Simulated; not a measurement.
# YB4Mo (Pbam) (144 atoms) in motion

Aim: follow YB4Mo (Pbam) (144 atoms) for a short time with forces from DFT, then look at structure and electrons in the last frame.

Program: an electronic-structure code. Level of theory: Kohn-Sham DFT, LDA, PAW (set soft_2), plane waves. Results are calculated unless marked as measured.

**1. The structure**

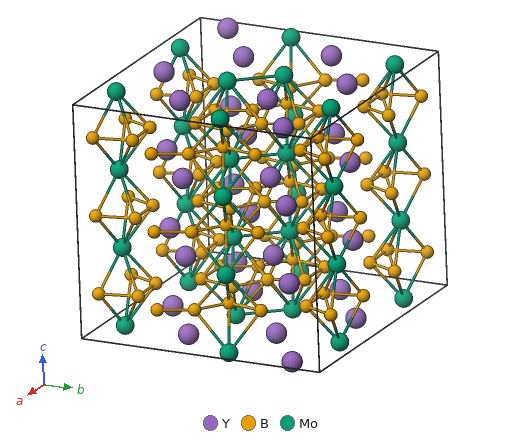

Start, viewed slightly off an axis; yttrium purple, boron orange, molybdenum teal. Some periodic images of atoms are drawn too.

The cell holds 144 atoms: 24 Y, 96 B and 24 Mo. Cell: a = 12.032 Å, b = 11.650 Å, c = 10.794 Å, α = 90.0°, β = 90.0°, γ = 90.0°. It derives from YB4Mo (Pbam), repeated 2×1×3. YB4Mo, space group Pbam, structure from the Crystallography Open Database, 2 x 1 x 3 conventional cells; positions as listed.

Limits known from the start: The Brillouin zone is sampled at Γ only, in a cell whose shortest periodic width is 11 Å.

**2. Single point at the start**

A single point comes first, to see the forces before anything moves.

The input, input.yaml:

```yaml
crystal:
  lattice:
    - [12.032, 0.0, 0.0]
    - [0.0, 11.65, 0.0]
    - [0.0, 0.0, 10.794]
  atoms:
    - { symbol: "Y", position: [0.0645, 0.15, 0.0] }
    - { symbol: "Y", position: [0.4355, 0.85, 0.0] }
    - { symbol: "Y", position: [0.1855, 0.65, 0.0] }
    - { symbol: "Y", position: [0.3145, 0.35, 0.0] }
    - { symbol: B, position: [0.17, 0.465, 0.16667] }
    - { symbol: B, position: [0.33, 0.535, 0.16667] }
    - { symbol: B, position: [0.08, 0.965, 0.16667] }
    - { symbol: B, position: [0.42, 0.035, 0.16667] }
    - { symbol: B, position: [0.14, 0.315, 0.16667] }
    - { symbol: B, position: [0.36, 0.685, 0.16667] }
    - { symbol: B, position: [0.11, 0.815, 0.16667] }
    - { symbol: B, position: [0.39, 0.185, 0.16667] }
    - { symbol: B, position: [0.2425, 0.18, 0.16667] }
    - { symbol: B, position: [0.2575, 0.82, 0.16667] }
    - { symbol: B, position: [0.0075, 0.68, 0.16667] }
    - { symbol: B, position: [0.4925, 0.32, 0.16667] }
    - { symbol: B, position: [0.1925, 0.05, 0.16667] }
    - { symbol: B, position: [0.3075, 0.95, 0.16667] }
    - { symbol: B, position: [0.0575, 0.55, 0.16667] }
    - { symbol: B, position: [0.4425, 0.45, 0.16667] }
    - { symbol: Mo, position: [0.0655, 0.416, 0.0] }
    - { symbol: Mo, position: [0.4345, 0.584, 0.0] }
    - { symbol: Mo, position: [0.1845, 0.916, 0.0] }
    - { symbol: Mo, position: [0.3155, 0.084, 0.0] }
    - { symbol: "Y", position: [0.0645, 0.15, 0.33333] }
    - { symbol: "Y", position: [0.4355, 0.85, 0.33333] }
    - { symbol: "Y", position: [0.1855, 0.65, 0.33333] }
    - { symbol: "Y", position: [0.3145, 0.35, 0.33333] }
    - { symbol: B, position: [0.17, 0.465, 0.5] }
    - { symbol: B, position: [0.33, 0.535, 0.5] }
    - { symbol: B, position: [0.08, 0.965, 0.5] }
    - { symbol: B, position: [0.42, 0.035, 0.5] }
    [... 106 atom lines left out ...]
    - { symbol: B, position: [0.5575, 0.55, 0.83333] }
    - { symbol: B, position: [0.9425, 0.45, 0.83333] }
    - { symbol: Mo, position: [0.5655, 0.416, 0.66667] }
    - { symbol: Mo, position: [0.9345, 0.584, 0.66667] }
    - { symbol: Mo, position: [0.6845, 0.916, 0.66667] }
    - { symbol: Mo, position: [0.8155, 0.084, 0.66667] }
kpoints:
  mp_grid: { grid: [1, 1, 1] }
hamiltonian:
  xc: lda
scf:
  occupations: { method: fermi_dirac, width: 0.025 }
output:
  forces: true
```

The run is started by

```
> dft run input.yaml --threads 4 --pin off --max-ram 8192MiB --backend cpu --events-out ev --progress --plain --runs-dir out
```

Numbers of over 12 decimals in the logs are rounded to 6 here.

What it wrote:

```text
Warning: the atoms were moved onto the symmetric positions of the space group found under crystal.symmetry.tolerance 1.0e-5 (fractional; no operation is sought that the atoms, as they stand in a round, miss by more than twice it, and no atom is moved by as much as it), and the run uses the moved positions. [...]
Engine: dft, aarch64-unknown-linux-gnu
Pseudopotentials: kind: paw
Pseudopotential: Y, paw, valence charge 11, recommended cutoff 420 eV (normal), Y.paw
Pseudopotential: B, paw, valence charge 3, recommended cutoff 420 eV (normal), B.paw
Pseudopotential: Mo, paw, valence charge 14, recommended cutoff 420 eV (normal), Mo.paw
Functional definition: SPW92
  exchange = slater_x
  correlation = pw_c
Crystal: 144 atoms, lattice volume = 1513.025 Å³
Basis set: ecut = 420 eV, 29511 PW (Γ)
Bands: 588, of which v1, the nominal top of the filled ones, is band 444 counted from 1 (443 counted from 0)
Symmetry: 48 space group operations
Space group: Pbam (ITA 55), of the structure as read, at distance tolerance 1.1e-4 Å
k-points: 1
Non-local potential: Y, projectors of the file, l = 0: 3, l = 1: 2, l = 2: 2, l = 3: 1
Non-local potential: B, projectors of the file, l = 0: 2, l = 1: 2, l = 2: 1
Non-local potential: Mo, projectors of the file, l = 0: 3, l = 1: 2, l = 2: 2, l = 3: 1
PAW form: soft (Blöchl's): semilocal exchange-correlation on the pseudo side does not see the compensation charge
PAW frozen core: Y, regenerated for the run's functional, and the local potential with it (the file was generated under x = pbe(κ = 0.804, μ = 0.219515), c = pbe(β = 0.066725))
PAW frozen core: B, regenerated for the run's functional, and the local potential with it (the file was generated under x = pbe(κ = 0.804, μ = 0.219515), c = pbe(β = 0.066725))
PAW frozen core: Mo, regenerated for the run's functional, and the local potential with it (the file was generated under x = pbe(κ = 0.804, μ = 0.219515), c = pbe(β = 0.066725))
PAW one-centre angular grid: Y, 590 points (default); XC on 64 Gauss nodes
PAW one-centre angular grid: B, 110 points (default); XC on 64 Gauss nodes
PAW one-centre angular grid: Mo, 590 points (default); XC on 64 Gauss nodes
Initial density: superposition of atomic densities (neutral atoms: chi_scale 0, normalization atom), corrected by the library's trained network
Initial wavefunctions: pseudopotential atomic-orbital guess
Functional: x = slater, c = lda
SCF iter   1: F=—  HF=-220583.219092 eV  |F-HF|=—  |Δ(HF+E_count)|=         —  Δρ=8.02e-3  dr2=7.27e-1  ethr=1.77e-3  ⟨swp⟩=6.0  Hψ=2092  notcnv=0  defer=114
preconditioner: auto → Resta (q_TF=auto, 2.496 Å⁻¹)  ε∞=5.3  [insulator: Δε(μ)=0.195 eV  Ē_g=11.767 eV  σ=0.025 eV  W_gap=0.96  n_scr=404 (ndim 8)  ℏωp=24.3 eV  f_vac=0.000  D(μ)=7.19/eV (n_scr^D=18)  ε∞_Penn≈5.3]
SCF iter   2: F=—  HF=-220583.070411 eV  |F-HF|=—  |Δ(HF+E_count)|=   1.49e-1  Δρ=4.26e-3  dr2=1.84e-1  ethr=8.19e-5  ⟨swp⟩=2.0  Hψ=702  notcnv=0  defer=117
SCF iter   3: F=—  HF=-220583.017192 eV  |F-HF|=—  |Δ(HF+E_count)|=   5.32e-2  Δρ=4.58e-4  dr2=3.27e-3  ethr=2.07e-5  ⟨swp⟩=2.0  Hψ=728  notcnv=0  defer=43
automatic band count: iteration 3 solves 514 bands in place of 588: the levels show a gap, and the empty bands left out lie too high to hold charge; the band table lists the bands solved (type scf.n_extra_bands for more)
SCF iter   4: F=—  HF=-220583.016537 eV  |F-HF|=—  |Δ(HF+E_count)|=   6.55e-4  Δρ=7.35e-5  dr2=6.05e-5  ethr=3.68e-7  ⟨swp⟩=2.0  Hψ=726  notcnv=0  defer=43
SCF iter   5: F=—  HF=-220583.017270 eV  |F-HF|=—  |Δ(HF+E_count)|=   7.33e-4  Δρ=1.35e-5  dr2=2.91e-6  ethr=6.81e-9  ⟨swp⟩=2.0  Hψ=797  notcnv=0  defer=43
SCF iter   6: F=-220583.017269 eV  HF=-220583.017269 eV  |F-HF|=1.66e-8  |Δ(HF+E_count)|=   3.36e-7  Δρ=2.72e-6  dr2=9.12e-8  ethr=1.13e-11  ⟨swp⟩=3.0  Hψ=1891  notcnv=0
SCF 1 converged in 6 iterations: F = -220583.017269 eV  dr2 = 9.12e-8
  greatest PAW one-centre occupation: 0.999 electrons in one spin orbital (limit 2), on the Mo atom at site 143 (counted from 0), in its partial waves of l = 0
SCF converged after 6 iterations
Free energy (F): -220583.017269 eV
Harris-Foulkes:  -220583.017269 eV  (|F-HF|=1.66e-8)
Internal energy: -220582.994849 eV  (E = F + TS)
E sigma→0 (E₀):  -220583.006059 eV
Entropy (-TS):   -0.022421 eV (-0.156 meV/atom)
Fermi energy:    14.462187 eV
--- Per-component energies (eV) ---
  E_band       = -2654.788525
  E_kinetic    = 22858.854211
  E_local      = -41599.367525  (includes V_loc(G=0)·N_el)
  E_nonlocal   = 5973.975765
  E_hartree    = 14694.934134
  E_xc         = -11695.401385
  E_vxc        = -14071.849792  (∫ρ·V_xc dr)
  E_paw        = -146506.794253  (= ΣΔE_a)
  E_vpaw       = -5206.249235  (= ΣTr[D̂ρ^β])
  E_aug_tail   = 0.000550  (compensation charges beyond the density's cutoff)
  E_ewald      = -64332.854086
  E_core_change = 23.657740  (= ΣΔE_core)
  E_smearing   = -0.022421  (= −TS)
  E_closure    = 0.000000  (closes the sum)
  Σ components = -220583.017269   (vs F -220583.017269, Δ=0.00e0)
--- Forces (eV/Å), atoms counted from 1 ---
  atom   1  Y     -0.34790105     0.06671369     0.00000000
  atom   2  Y      0.34790105    -0.06671369    -0.00000000
  atom   3  Y      0.34790105     0.06671369    -0.00000000
  atom   4  Y     -0.34790105    -0.06671369     0.00000000
  atom   5  B      2.65881738     0.17553099    -0.00000000
  atom   6  B     -2.65881738    -0.17553099     0.00000000
  atom   7  B     -2.65881738     0.17553099     0.00000000
  atom   8  B      2.65881738    -0.17553099    -0.00000000
  atom   9  B      0.50114008    -0.25060204     0.00000000
  atom  10  B     -0.50114008     0.25060204    -0.00000000
  atom  11  B     -0.50114008    -0.25060204    -0.00000000
  atom  12  B      0.50114008     0.25060204    -0.00000000
  atom  13  B     -0.76383449     3.40251203     0.00000000
  atom  14  B      0.76383449    -3.40251203    -0.00000000
[...]
atom 143  Mo     0.37672524     0.67735664    -0.00000000
  atom 144  Mo    -0.37672524    -0.67735664    -0.00000000
  max |Σ_I F_I| component: 1.59e-14 eV/Å
```

Elapsed: 20 s, on 4 threads of Arm Neoverse V1, shared host; peak memory 2.3 GiB.

The program notes that positions were snapped to a detected symmetry.

Read from the output:

```yaml
free_energy: -220583.0173 eV
free_energy_per_atom: -1531.8265 eV/atom
scf_cycles: 6
r_m_s_force_component: 1.121 eV/Å
longest_force: 3.487 eV/Å
fermi_energy: 14.46 eV
```

The r.m.s. force component of 1.1 eV/Å sets the starting point.

Length of the force by element:

| element | coordination | atoms | mean length of the force (eV/Å) | spread | least | most |
| --- | --- | --- | --- | --- | --- | --- |
| B | all | 96 | 2.06 | 1.11 | 0.560 | 3.49 |
| Mo | all | 24 | 0.775 | 0 | 0.775 | 0.775 |
| Y | all | 24 | 0.354 | 0 | 0.354 | 0.354 |

**3. Dynamics started at 300 K**

Without a thermostat the total energy must stay constant, which tests forces and time step. The time step is 1.0 fs.

input.yaml, as its differences from that of step 2:

```diff
@@ -15 +15,8 @@
   forces: true
+md:
+  timestep: 1.0
+  n_steps: 134
+  ensemble: nve
+  temperature: 300
+  initial_velocities: maxwell_boltzmann
+  seed: 5501
```

What it wrote:

```text
Warning: md: disabling space-group detection — thermal motion breaks the input geometry's symmetry, so no spatial operation reduces the k-mesh or symmetrises the density; time reversal is kept, so that k and −k are solved as one point where they differ and the mesh holds both, and exact exchange and, on two spinor components, a DFT+U term hold to it where the run has them: [...]
[...]
Crystal: 144 atoms, lattice volume = 1513.025 Å³
Basis set: ecut = 420 eV, 29511 PW (Γ)
Bands: 588, of which v1, the nominal top of the filled ones, is band 444 counted from 1 (443 counted from 0)
Symmetry: 1 space group operations
k-points: 1
[...]
SCF iter   1: F=—  HF=-220583.219219 eV  |F-HF|=—  |Δ(HF+E_count)|=         —  Δρ=8.02e-3  dr2=7.27e-1  ethr=1.77e-3  ⟨swp⟩=6.0  Hψ=2092  notcnv=0  defer=114
[...]
SCF iter   6: F=-220583.017268 eV  HF=-220583.017268 eV  |F-HF|=2.22e-8  |Δ(HF+E_count)|=   3.37e-7  Δρ=2.73e-6  dr2=9.72e-8  ethr=1.13e-11  ⟨swp⟩=3.0  Hψ=1761  notcnv=0
SCF 1 converged in 6 iterations: F = -220583.017268 eV  dr2 = 9.72e-8
[...]
md step     0: t =     0.00 fs  T =   300.0 K  F+E_penalty+E_count = -220583.01726826 eV  E_kin = 5.545254 eV  conserved = -220577.47201430 eV  (6 SCF iters)
[...]
md step     1: t =     1.00 fs  T =   301.1 K  F+E_penalty+E_count = -220583.03684880 eV  E_kin = 5.564840 eV  conserved = -220577.47200908 eV  (6 SCF iters)
[...]
md step     2: t =     2.00 fs  T =   321.3 K  F+E_penalty+E_count = -220583.41306175 eV  E_kin = 5.939321 eV  conserved = -220577.47374055 eV  (6 SCF iters)
md step     3: t =     3.00 fs  T =   359.3 K  F+E_penalty+E_count = -220584.11783890 eV  E_kin = 6.640763 eV  conserved = -220577.47707554 eV  (6 SCF iters)
md step     4: t =     4.00 fs  T =   412.0 K  F+E_penalty+E_count = -220585.09752551 eV  E_kin = 7.615880 eV  conserved = -220577.48164512 eV  (6 SCF iters)
md step     5: t =     5.00 fs  T =   475.6 K  F+E_penalty+E_count = -220586.27856199 eV  E_kin = 8.791668 eV  conserved = -220577.48689399 eV  (4 SCF iters)
md step     6: t =     6.00 fs  T =   545.5 K  F+E_penalty+E_count = -220587.57576450 eV  E_kin = 10.083410 eV  conserved = -220577.49235416 eV  (4 SCF iters)
md step     7: t =     7.00 fs  T =   616.8 K  F+E_penalty+E_count = -220588.89971049 eV  E_kin = 11.401754 eV  conserved = -220577.49795631 eV  (5 SCF iters)
md step     8: t =     8.00 fs  T =   684.7 K  F+E_penalty+E_count = -220590.15942685 eV  E_kin = 12.655497 eV  conserved = -220577.50392990 eV  (5 SCF iters)
md step     9: t =     9.00 fs  T =   743.9 K  F+E_penalty+E_count = -220591.26117975 eV  E_kin = 13.750787 eV  conserved = -220577.51039241 eV  (6 SCF iters)
md step    10: t =    10.00 fs  T =   789.4 K  F+E_penalty+E_count = -220592.10833893 eV  E_kin = 14.591464 eV  conserved = -220577.51687477 eV  (6 SCF iters)
md step    11: t =    11.00 fs  T =   816.1 K  F+E_penalty+E_count = -220592.60811191 eV  E_kin = 15.085818 eV  conserved = -220577.52229344 eV  (5 SCF iters)
md step    12: t =    12.00 fs  T =   820.2 K  F+E_penalty+E_count = -220592.68557702 eV  E_kin = 15.159921 eV  conserved = -220577.52565649 eV  (4 SCF iters)
md step    13: t =    13.00 fs  T =   799.1 K  F+E_penalty+E_count = -220592.29762526 eV  E_kin = 14.771110 eV  conserved = -220577.52651492 eV  (4 SCF iters)
md step    14: t =    14.00 fs  T =   752.9 K  F+E_penalty+E_count = -220591.44132170 eV  E_kin = 13.916712 eV  conserved = -220577.52460943 eV  (4 SCF iters)
md step    15: t =    15.00 fs  T =   683.8 K  F+E_penalty+E_count = -220590.15881526 eV  E_kin = 12.639139 eV  conserved = -220577.51967598 eV  (4 SCF iters)
md step    16: t =    16.00 fs  T =   596.7 K  F+E_penalty+E_count = -220588.54075928 eV  E_kin = 11.029075 eV  conserved = -220577.51168475 eV  (3 SCF iters)
md step    17: t =    17.00 fs  T =   499.0 K  F+E_penalty+E_count = -220586.72559718 eV  E_kin = 9.224509 eV  conserved = -220577.50108835 eV  (3 SCF iters)
md step    18: t =    18.00 fs  T =   400.5 K  F+E_penalty+E_count = -220584.89124500 eV  E_kin = 7.402267 eV  conserved = -220577.48897795 eV  (3 SCF iters)
md step    19: t =    19.00 fs  T =   311.6 K  F+E_penalty+E_count = -220583.23704501 eV  E_kin = 5.759996 eV  conserved = -220577.47704902 eV  (3 SCF iters)
md step    20: t =    20.00 fs  T =   242.9 K  F+E_penalty+E_count = -220581.95647699 eV  E_kin = 4.489111 eV  conserved = -220577.46736568 eV  (6 SCF iters)
md step    21: t =    21.00 fs  T =   202.5 K  F+E_penalty+E_count = -220581.20494288 eV  E_kin = 3.743109 eV  conserved = -220577.46183423 eV  (3 SCF iters)
md step    22: t =    22.00 fs  T =   195.3 K  F+E_penalty+E_count = -220581.07066120 eV  E_kin = 3.609101 eV  conserved = -220577.46156003 eV  (3 SCF iters)
md step    23: t =    23.00 fs  T =   221.3 K  F+E_penalty+E_count = -220581.55785130 eV  E_kin = 4.091392 eV  conserved = -220577.46645970 eV  (3 SCF iters)
[...]
md step   127: t =   127.00 fs  T =   344.1 K  F+E_penalty+E_count = -220583.84276895 eV  E_kin = 6.361274 eV  conserved = -220577.48149488 eV  (4 SCF iters)
md step   128: t =   128.00 fs  T =   339.4 K  F+E_penalty+E_count = -220583.75415099 eV  E_kin = 6.274051 eV  conserved = -220577.48010043 eV  (3 SCF iters)
md step   129: t =   129.00 fs  T =   348.5 K  F+E_penalty+E_count = -220583.92227635 eV  E_kin = 6.441807 eV  conserved = -220577.48046889 eV  (4 SCF iters)
md step   130: t =   130.00 fs  T =   371.2 K  F+E_penalty+E_count = -220584.34331726 eV  E_kin = 6.860682 eV  conserved = -220577.48263509 eV  (7 SCF iters)
md step   131: t =   131.00 fs  T =   405.7 K  F+E_penalty+E_count = -220584.98517861 eV  E_kin = 7.498820 eV  conserved = -220577.48635826 eV  (4 SCF iters)
md step   132: t =   132.00 fs  T =   449.0 K  F+E_penalty+E_count = -220585.79129099 eV  E_kin = 8.300109 eV  conserved = -220577.49118166 eV  (4 SCF iters)
md step   133: t =   133.00 fs  T =   497.3 K  F+E_penalty+E_count = -220586.68785189 eV  E_kin = 9.191342 eV  conserved = -220577.49650981 eV  (3 SCF iters)
[...]
md step   134: t =   134.00 fs  T =   546.0 K  F+E_penalty+E_count = -220587.59330865 eV  E_kin = 10.091641 eV  conserved = -220577.50166750 eV  (6 SCF iters)
SCF converged after 6 iterations
Free energy (F): -220587.593309 eV
[...]
Internal energy: -220587.534992 eV  (E = F + TS)
E sigma→0 (E₀):  -220587.564150 eV
Entropy (-TS):   -0.058317 eV (-0.405 meV/atom)
Fermi energy:    14.511948 eV
[...]
--- Forces (eV/Å), atoms counted from 1 ---
  atom   1  Y     -0.16536053    -0.90140439    -0.05926039
  atom   2  Y     -0.08001887     0.53006573     0.48565509
  atom   3  Y      0.20700419    -0.45086582    -0.55475083
  atom   4  Y      0.79815763     0.37099693    -0.70487997
  atom   5  B      1.56959147     1.52765129    -0.08114381
  atom   6  B     -1.61360417    -1.46344604    -0.06175466
  atom   7  B     -0.94706069     0.87006709    -0.15351249
  atom   8  B      0.62012367    -1.05462548     0.02720974
  atom   9  B      0.37978082    -1.61043241    -0.81256304
  atom  10  B      0.18557222     1.41582630     0.54344504
  atom  11  B     -0.28789610    -1.45334563    -0.18370006
  atom  12  B      0.65232145     1.16092218    -0.15207421
  atom  13  B     -0.31598183     0.98691432     0.31472926
  atom  14  B      0.04166233    -1.51775618    -0.43004073
[...]
atom 143  Mo    -0.51090633     0.93157058    -1.59233318
  atom 144  Mo     0.06460937    -1.04235084    -0.47352130
  max |Σ_I F_I| component: 9.90e-6 eV/Å
--- MD trajectory: 134 steps, t = 0.0 → 134.0 fs ---
  final state: T = 546.0 K   F+E_penalty+E_count = -220587.59330865 eV   E_kin = 10.091641 eV
  conserved energy: peak-to-peak 6.576e-2 eV (4.566e-4 eV/atom) over 134.0 fs
```

It took 33 min on 4 threads; peak memory 2.5 GiB; 2.2 h of CPU time.

The program notes that it switched symmetry off.

Rows from the run:

| time (fs) | T (K) | potential (meV/atom) | conserved (meV/atom) |
| --- | --- | --- | --- |
| 0.0 | 300 | 0.0 | 0.00 |
| 9.0 | 744 | -57.2 | -0.27 |
| 18.0 | 400 | -13.0 | -0.12 |
| 27.0 | 533 | -30.1 | -0.24 |
| 36.0 | 628 | -42.3 | -0.22 |
| 45.0 | 221 | 10.2 | 0.00 |
| 54.0 | 758 | -59.2 | -0.36 |
| 63.0 | 352 | -6.7 | 0.00 |
| 71.0 | 594 | -38.0 | -0.26 |
| 80.0 | 552 | -32.5 | -0.16 |
| 89.0 | 473 | -22.3 | -0.10 |
| 98.0 | 669 | -47.7 | -0.28 |
| 107.0 | 396 | -12.3 | -0.06 |
| 116.0 | 615 | -40.7 | -0.23 |
| 125.0 | 389 | -11.5 | -0.11 |
| 134.0 | 546 | -31.8 | -0.21 |

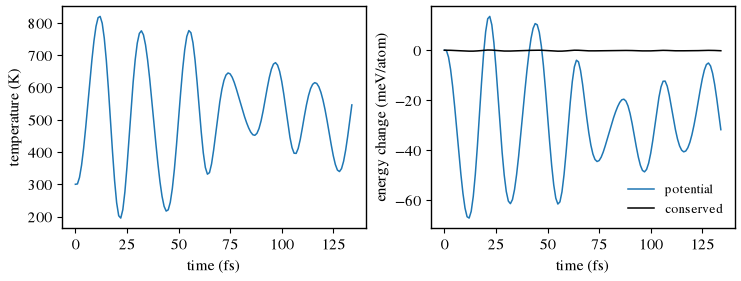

Temperature and energies against time.

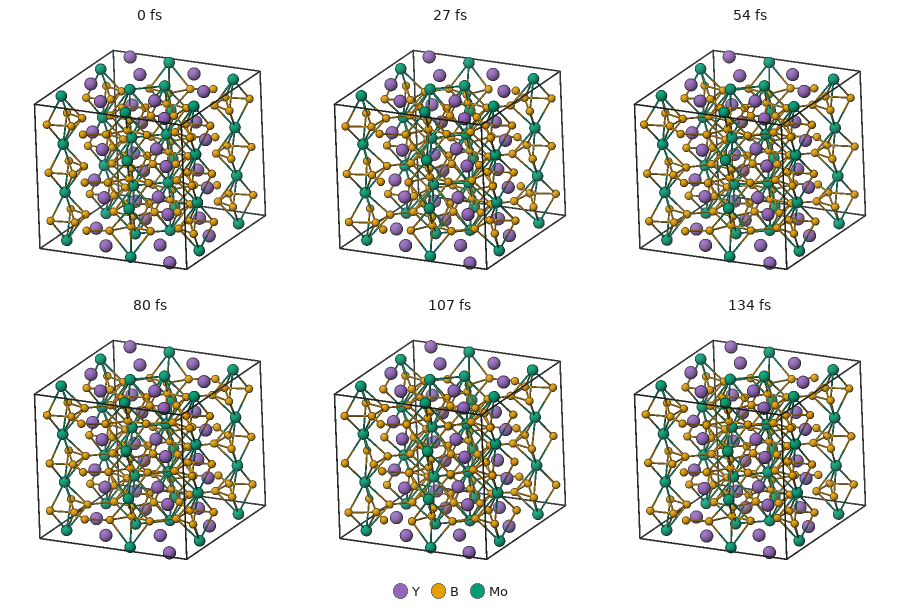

6 frames of the run.

Mean square displacement from the first frame to the last: Y 0.0088 Å², B 0.011 Å², Mo 0.0026 Å².

Mean square displacement against time lag:

| time lag (fs) | B (Å²) | Mo (Å²) | Y (Å²) |
| --- | --- | --- | --- |
| 1.0 | 1.6e-4 | 5.1e-6 | 5.2e-6 |
| 9.0 | 0.0113 | 4.0e-4 | 4.1e-4 |
| 14.0 | 0.0226 | 9.2e-4 | 9.7e-4 |
| 23.0 | 0.0331 | 0.00225 | 0.00248 |
| 31.0 | 0.0252 | 0.00370 | 0.00424 |
| 36.0 | 0.0170 | 0.00464 | 0.00547 |
| 45.0 | 0.00990 | 0.00626 | 0.00782 |
| 53.0 | 0.0173 | 0.00746 | 0.00986 |
| 58.0 | 0.0244 | 0.00801 | 0.0110 |
| 67.0 | 0.0278 | 0.00854 | 0.0128 |

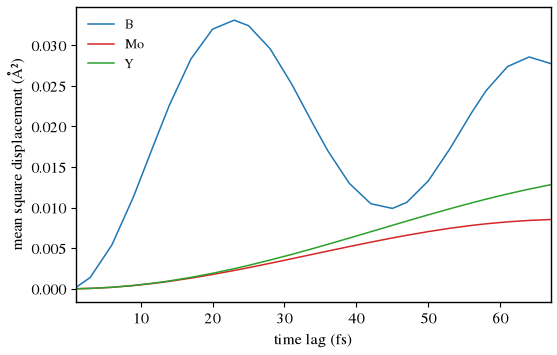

Mean square displacement against time lag.

Over the second half of 134 fs the temperature averages 521 K with swings of 92 K r.m.s. The conserved energy stays within 0.46 meV/atom, peak to peak. From first frame to last B has the largest mean square displacement, 0.011 Å² at the end; the farthest move is 0.20 Å. The mean temperature of 521 K lies well off the 300 K of the input: without a thermostat, the energy that the start releases heats the cell. The run spans 0.13 ps, too short for its means to be equilibrium values.

(Continued in part 2 of 2.)

[Logs are printed without paths, hosts, clocks, repeated set-up lines and the standing remarks that a program may print on its own settings, such as how far it seeks lower states.]

[Hosts, paths, dates, database ids (printed as entryN), source tags and the programs' standing remarks are cut or masked in the printed files.]
